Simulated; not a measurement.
# Counting the atoms in a cell of CaIn

CaIn, cubic, space group Pm3̄m (No. 221), with a = 3.792 Å. This is the relaxed structure, by PBEsol.

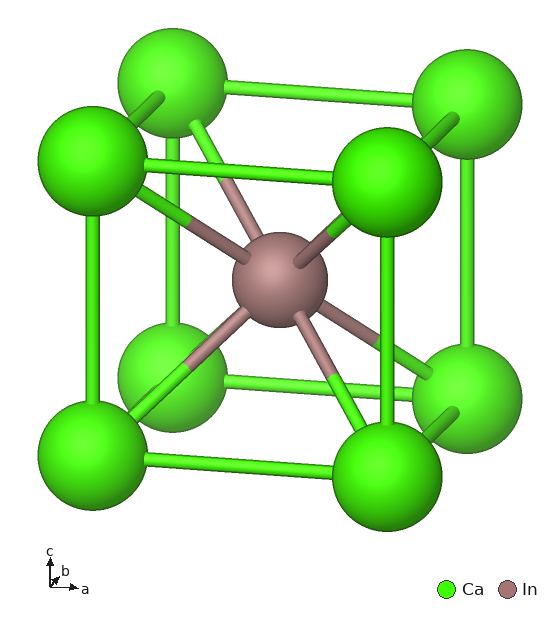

An atom on a face belongs half to this cell, one on an edge a quarter and one at a corner an eighth, since the neighbouring cells share it. That gives:

| element | place | drawn | share of each | atoms |
| --- | --- | --- | --- | --- |
| Ca | at a corner | 8 | 1/8 | 1 |
| In | inside | 1 | 1 | 1 |

So the cell holds 1 Ca and 1 In, which is one formula unit of CaIn.

Its volume is 54.53 Å³ and the atoms in it weigh 154.90 u, so the density is 154.90 × 1.6605 / 54.53 = 4.72 g/cm³.

Whether CaIn takes this structure at room conditions isn't tested here.

Cost of the run (cell relaxation, PBEsol, CaIn, 2 atoms, k-mesh 12×12×12, cutoff 420 eV): 4.4 s of wall time on 4 threads of Arm Neoverse V2, shared host.
